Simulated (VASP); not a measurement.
# Al2Cl: structure and properties in VASP

Aim: relax Al2Cl, then compute properties on the relaxed cell. The steps: rough relaxation of the start cell, relaxing cell and atoms (revTPSS + D4), single point with fields (revTPSS + D4), band structure (revTPSS + D4), total and projected DOS (revTPSS + D4), band structure (TB-mBJ) and zone-centre phonons (revTPSS + D4). The cell is invented: other elements were put on sites of a known structure type. It may not be a known or stable phase.

Main program and level: VASP 6.6.1; revTPSS with D4; plane waves and PAW (Al, Cl), in the first sound run; inputs show where later runs differ.

### 1. Set-up

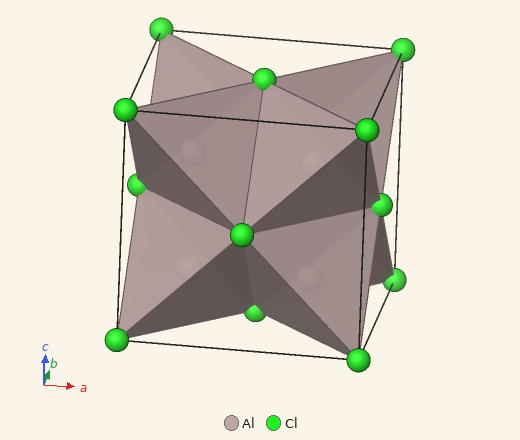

Start, viewed slightly off an axis; aluminium light grey, chlorine green. This picture shows the conventional cell, with its axes. Some periodic images of atoms are drawn too.

### 2. Rough relaxation of the start cell

The start is only an estimate, so a cheap relaxation brings it near a minimum before any careful run. A dispersion term adds the long-range attraction that semilocal functionals lack. D4 lets the coefficients depend on atomic charges too.

INCAR reads:

```
SYSTEM = Al2Cl
PREC = Normal
ENCUT = 400
EDIFF = 1E-05
NELM = 60
ISMEAR = 0
SIGMA = 0.05
LREAL = .FALSE.
ALGO = Normal
METAGGA = RTPSS
IVDW = 13
VDW_S6 = 1
VDW_S8 = 1.53089454
VDW_A1 = 0.44880597
VDW_A2 = 4.64042317
LASPH = .TRUE.
NBANDS = 12
LORBIT = 11
LWAVE = .FALSE.
LCHARG = .FALSE.
IBRION = 2
NSW = 40
ISIF = 3
EDIFFG = -0.04
```

POSCAR reads:

```
Al2Cl
1.0
    0.0000000000      3.1586756100      3.1586756100
    3.1586756100      0.0000000000      3.1586756100
    3.1586756100      3.1586756100      0.0000000000
Al Cl
2 1
Direct
    0.2500000000      0.2500000000      0.2500000000
    0.7500000000      0.7500000000      0.7500000000
    0.0000000000      0.0000000000      0.0000000000
```

KPOINTS reads:

```
Automatic mesh
0
Gamma
5 5 5
0 0 0
```

PAW data sets: Al and Cl (PBE family, release 64).

The run is started by

```console
$ mpirun -np 1 vasp_std
```

The log of the run:

```text
[banner, memory and clock lines left out]
running    1 mpi-ranks, on    1 nodes
 distrk:  each k-point on    1 cores,    1 groups
 distr:  one band on    1 cores,    1 groups

 POSCAR found type information on POSCAR AlCl
 POSCAR found :  2 types and       3 ions
|                                                                             |
|               ----> ADVICE to this user running VASP <----                  |
|                                                                             |
|     You enforced a specific xc type in the INCAR file but a different       |
|     [... a line on the potential file left out ...]
|     I HOPE YOU KNOW WHAT YOU ARE DOING!                                     |
|                                                                             |

 LDA part: xc-table for (None), standard interpolation
 POSCAR, INCAR and KPOINTS ok, starting setup
 FFT: planning ... GRIDC
 FFT: planning ... GRID_SOFT
 FFT: planning ... GRID
 WAVECAR not read
 entering main loop
       N       E                     dE             d eps       ncg     rms          rms(c)
DAV:   1     0.468090081724E+02    0.46809E+02   -0.40685E+03   240   0.761E+02
DAV:   2    -0.338249728365E+01   -0.50192E+02   -0.46671E+02   400   0.179E+02
DAV:   3    -0.878225592773E+01   -0.53998E+01   -0.51879E+01   348   0.558E+01
DAV:   4    -0.892580534067E+01   -0.14355E+00   -0.14316E+00   344   0.112E+01
DAV:   5    -0.893142456629E+01   -0.56192E-02   -0.56179E-02   372   0.187E+00    0.139E+01
DAV:   6    -0.112474149922E+02   -0.23160E+01   -0.14782E+01   240   0.418E+01    0.735E+00
DAV:   7    -0.112264337570E+02    0.20981E-01   -0.21519E-01   312   0.357E+00    0.495E+00
DAV:   8    -0.112423616227E+02   -0.15928E-01   -0.76343E-02   268   0.169E+00    0.827E-01
DAV:   9    -0.112282635382E+02    0.14098E-01   -0.60997E-02   260   0.146E+00    0.101E+00
DAV:  10    -0.112295421764E+02   -0.12786E-02   -0.49062E-03   268   0.482E-01    0.148E-01
DAV:  11    -0.112295728197E+02   -0.30643E-04   -0.54825E-04   304   0.157E-01    0.322E-01
DAV:  12    -0.112295205922E+02    0.52228E-04   -0.11929E-04   292   0.723E-02    0.240E-02
DAV:  13    -0.112295226783E+02   -0.20861E-05   -0.48141E-05   264   0.406E-02
   1 F= -.12038464E+02 E0= -.12037019E+02  d E =-.120385E+02
 curvature:   0.00 expect dE= 0.000E+00 dE for cont linesearch  0.000E+00
 trial: gam= 0.00000 g(F)=  0.556E-45 g(S)=  0.318E+00 ort = 0.000E+00 (trialstep = 0.100E+01)
 search vector abs. value=  0.318E+00
 bond charge predicted
       N       E                     dE             d eps       ncg     rms          rms(c)
DAV:   1    -0.121149972731E+02   -0.88548E+00   -0.13851E+01   260   0.239E+01    0.601E+00
DAV:   2    -0.115200739474E+02    0.59492E+00   -0.20120E+00   272   0.932E+00    0.152E+00
DAV:   3    -0.115313640462E+02   -0.11290E-01   -0.34385E-01   260   0.379E+00    0.355E+00
DAV:   4    -0.115352234378E+02   -0.38594E-02   -0.92922E-03   296   0.555E-01    0.417E+00
DAV:   5    -0.115303087140E+02    0.49147E-02   -0.16676E-02   256   0.873E-01    0.116E+00
DAV:   6    -0.115303992365E+02   -0.90522E-04   -0.12859E-03   276   0.218E-01    0.852E-01
DAV:   7    -0.115304474965E+02   -0.48260E-04   -0.48879E-05   272   0.595E-02    0.374E-01
DAV:   8    -0.115302999556E+02    0.14754E-03   -0.34049E-04   280   0.110E-01    0.126E-01
DAV:   9    -0.115303066413E+02   -0.66857E-05   -0.36622E-05   228   0.377E-02
   2 F= -.12266894E+02 E0= -.12265667E+02  d E =-.228430E+00
[...]
3 F= -.12650973E+02 E0= -.12649419E+02  d E =-.612509E+00
[...]
4 F= -.12867013E+02 E0= -.12865459E+02  d E =-.828549E+00
[...]
5 F= -.12567525E+02 E0= -.12565972E+02  d E =-.529061E+00
[...]
6 F= -.12668772E+02 E0= -.12667219E+02  d E =-.630308E+00
[...]
7 F= -.12874635E+02 E0= -.12873082E+02  d E =-.836171E+00
[...]
8 F= -.12875444E+02 E0= -.12873891E+02  d E =-.836980E+00
 curvature:  -0.16 expect dE=-0.221E-03 dE for cont linesearch -0.221E-03
 ZBRENT: accuracy reached
 trial: gam=-0.06221 g(F)=  0.321E-43 g(S)=  0.141E-02 ort = 0.212E-01 (trialstep = 0.129E+01)
 search vector abs. value=  0.628E-05
 bond charge predicted
       N       E                     dE             d eps       ncg     rms          rms(c)
DAV:   1    -0.116038665275E+02    0.33974E-03   -0.58557E-04   256   0.157E-01    0.438E-02
DAV:   2    -0.116038489465E+02    0.17581E-04   -0.85441E-05   228   0.559E-02    0.156E-02
DAV:   3    -0.116038496623E+02   -0.71576E-06   -0.10285E-05   124   0.215E-02
   9 F= -.12875547E+02 E0= -.12873994E+02  d E =-.103153E-03
 trial-energy change:   -0.000103  1 .order   -0.000092   -0.000122   -0.000062
 step:   2.6363(harm=  2.6363)  dis= 0.00000  next Energy=   -12.875568 (dE=-0.124E-03)
 reached required accuracy - stopping structural energy minimisation
```

Wall time 64 s (1 MPI rank of Intel Xeon 6975P-C (Granite Rapids), shared host); peak memory 0.13 GiB.

Lines that name or quote the potential files are left out of all logs, and their timing lines are given in words.

Parts of OUTCAR (step 2):

```text
ion  position               nearest neighbor table
   1  0.250  0.250  0.250-   3 2.74   3 2.74   3 2.74   3 2.74   2 3.16   2 3.16   2 3.16   2 3.16
                             2 3.16   2 3.16
   2  0.750  0.750  0.750-   3 2.74   3 2.74   3 2.74   3 2.74   1 3.16   1 3.16   1 3.16   1 3.16
                             1 3.16   1 3.16
   3  0.000  0.000  0.000-   1 2.74   2 2.74   2 2.74   2 2.74   2 2.74   1 2.74   1 2.74   1 2.74

  LATTYP: Found a face centered cubic cell.
 ALAT       =     6.3173512200

 Subroutine GETGRP returns: Found 48 space group operations
 (whereof 48 operations were pure point group operations)

The static configuration has the point symmetry O_h .

 Found     10 irreducible k-points:

   k-points           NKPTS =     10   k-points in BZ     NKDIM =     10   number of bands    NBANDS=     12

   dimension x,y,z NGX =    24 NGY =   24 NGZ =   24
   dimension x,y,z NGXF=    48 NGYF=   48 NGZF=   48

   ENCUT  =  400.0 eV  29.40 Ry    5.42 a.u.   7.28  7.28  7.28*2*pi/ulx,y,z

   NELECT =      13.0000    total number of electrons

 k-points in reciprocal lattice and weights: Automatic mesh
   0.00000000  0.00000000  0.00000000       0.008
   0.20000000  0.00000000  0.00000000       0.064
   0.40000000  0.00000000  0.00000000       0.064
   0.20000000  0.20000000  0.00000000       0.048
   0.40000000  0.20000000  0.00000000       0.192
  -0.40000000  0.20000000  0.00000000       0.192
  -0.20000000  0.20000000  0.00000000       0.096
   0.40000000  0.40000000  0.00000000       0.048
  -0.40000000  0.40000000  0.00000000       0.096
  -0.40000000  0.40000000  0.20000000       0.192

 average (electrostatic) potential at core
       1 -78.9086       2 -78.9086       3 -94.1771

 E-fermi :   3.4857

 k-point     1 :       0.0000    0.0000    0.0000
  band No.  band energies     occupation
    ...
      2      -2.2952      2.00000
      3      -1.4027      2.00000
      4      -1.4027      2.00000
      5      -1.4027      2.00000
      6       2.7911      2.00000
      7       3.8171      0.00000
      8       3.8171      0.00000
      9       3.8172      0.00000
     10       7.7320      0.00000
     11       7.7320      0.00000
    ...

 k-point     2 :       0.2000    0.0000    0.0000
  band No.  band energies     occupation
    ...
      2      -2.9099      2.00000
      3      -1.4773      2.00000
      4      -1.4773      2.00000
      5      -0.7288      2.00000
      6       1.7697      2.00000
      7       4.0800      0.00000
      8       4.0800      0.00000
      9       5.3134      0.00000
     10       6.6020      0.00000
     11       6.6020      0.00000
    ...

 k-point     3 :       0.4000    0.0000    0.0000
  band No.  band energies     occupation
    ...
      2      -3.4010      2.00000
      3      -1.5868      2.00000
      4      -1.5868      2.00000
      5      -0.6805      2.00000
      6       2.1129      2.00000
      7       4.2901      0.00000
      8       4.2901      0.00000
      9       5.5299      0.00000
     10       6.5271      0.00000
     11       6.5271      0.00000
    ...

  DFT-D4 for vdW energy calculation

  Edisp (eV):   -1.27170

  Total       0.08742     0.08742     0.08742    -0.00000    -0.00000     0.00000
  in kB       1.66323     1.66323     1.66323    -0.00000    -0.00000     0.00000
  external pressure =        1.66 kB  Pullay stress =        0.00 kB

  energy-cutoff  :      400.00
  volume of cell :       84.21
      direct lattice vectors                 reciprocal lattice vectors
     0.000000000  3.478971886  3.478971886    -0.143720621  0.143720621  0.143720621
     3.478971886  0.000000000  3.478971886     0.143720621 -0.143720621  0.143720621
     3.478971886  3.478971886 -0.000000000     0.143720621  0.143720621 -0.143720621

 POSITION                                       TOTAL-FORCE (eV/Angst)
 -----------------------------------------------------------------------------------
      1.73949      1.73949      1.73949        -0.000000      0.000000      0.000000
      5.21846      5.21846      5.21846         0.000000      0.000000     -0.000000
      0.00000      3.47897      3.47897         0.000000     -0.000000      0.000000
 -----------------------------------------------------------------------------------
    total drift:                               -0.000000     -0.000000     -0.000000

  FREE ENERGIE OF THE ION-ELECTRON SYSTEM (eV)
  ---------------------------------------------------
  free  energy   TOTEN  =       -12.8755470984 eV

  energy  without entropy=      -12.8724406329  energy(sigma->0) =      -12.87399387

 reached required accuracy - stopping structural energy minimisation

 total charge
# of ion       s       p       d       tot
------------------------------------------
    1        0.643   0.119   0.000   0.762
    2        0.643   0.119   0.000   0.762
    3        1.605   3.439   0.000   5.044
--------------------------------------------------
tot          2.891   3.677   0.000   6.568

[... 3 further parts left out ...]
```

This run has no spin polarisation. Its electron count is odd, so without a moment it is a metal by construction. The k-mesh is coarse for a metal. This relaxation is a rough one on cheap settings, only to bring the start near its minimum. The PAW data sets were made with PBE, which is usual practice but a small mismatch for other functionals. After so large a change of volume the plane waves of the start cell no longer fit, so the final stress carries a basis-set error. The run keeps the 48 symmetry operations of its start, so it cannot find a distortion of lower symmetry.

Relaxation path:

```tsv
step	energy less that of the first step (eV)	largest force (eV/Å)	pressure (GPa)	volume (Å³)
1	0.0000	0.0000	6.53	63.03
2	-0.2284	0.0000	6.18	71.16
3	-0.6125	0.0000	-3.95	99.71
4	-0.8285	0.0000	-2.11	85.44
5	-0.5291	0.0000	1.26	77.54
6	-0.6303	0.0000	12.48	80.26
7	-0.8362	0.0000	-0.83	84.63
8	-0.8370	0.0000	0.33	84.15
9	-0.8371	0.0000	0.17	84.21
```

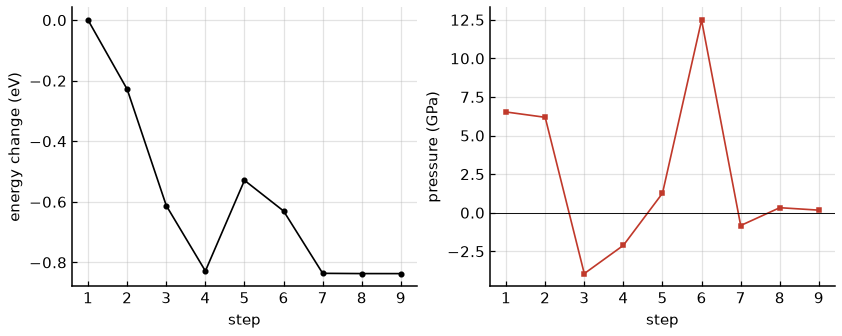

Energy and pressure along the relaxation.

```tsv
conventional cell, symmetrised	before	after	change
a (Å)	6.317	6.958	+10.1 %
b (Å)	6.317	6.958	+10.1 %
c (Å)	6.317	6.958	+10.1 %
volume (Å³/atom)	21.01	28.07	+33.6 %
```

The relaxed structure:

```
Al Cl
1.0
     0.00000    3.47897    3.47897
     3.47897    0.00000    3.47897
     3.47897    3.47897    0.00000
Al Cl
2 1
Cartesian
  1.7395 1.7395 1.7395
  5.2185 5.2185 5.2185
  0.0000 0.0000 0.0000
```

This step gave:

| Property | Result |
| --- | --- |
| electrons | 13 |
| bands | 12 |
| irreducible k-points | 10 |
| symmetry operations | 48 |
| free energy (TOTEN) | -12.88 eV |
| energy at zero smearing | -12.87 eV |
| Fermi energy | 3.486 eV |
| pressure | 0.1663 GPa |
| metallic | yes |
| SCF cycles over all ionic steps | 77 |

It ends with forces that vanish by symmetry and a pressure of 0.17 GPa.

[end of part 1 of 5]

[Lines on the potential files, build, host, timing and source positions are cut from VASP's logs without a mark.]

[Logs are printed without paths, hosts, clocks, repeated set-up lines and the standing remarks that a program may print on its own settings, such as how far it seeks lower states.]

[Hosts, paths, dates, database ids (printed as entryN), source tags and the programs' standing remarks are cut or masked in the printed files.]

[A measured line is paired with the nearest computed mode of its activity, which favours agreement.]

[In band tables of VASP the shares of atoms and orbitals are scaled to a sum of 1 inside the atoms' spheres.]
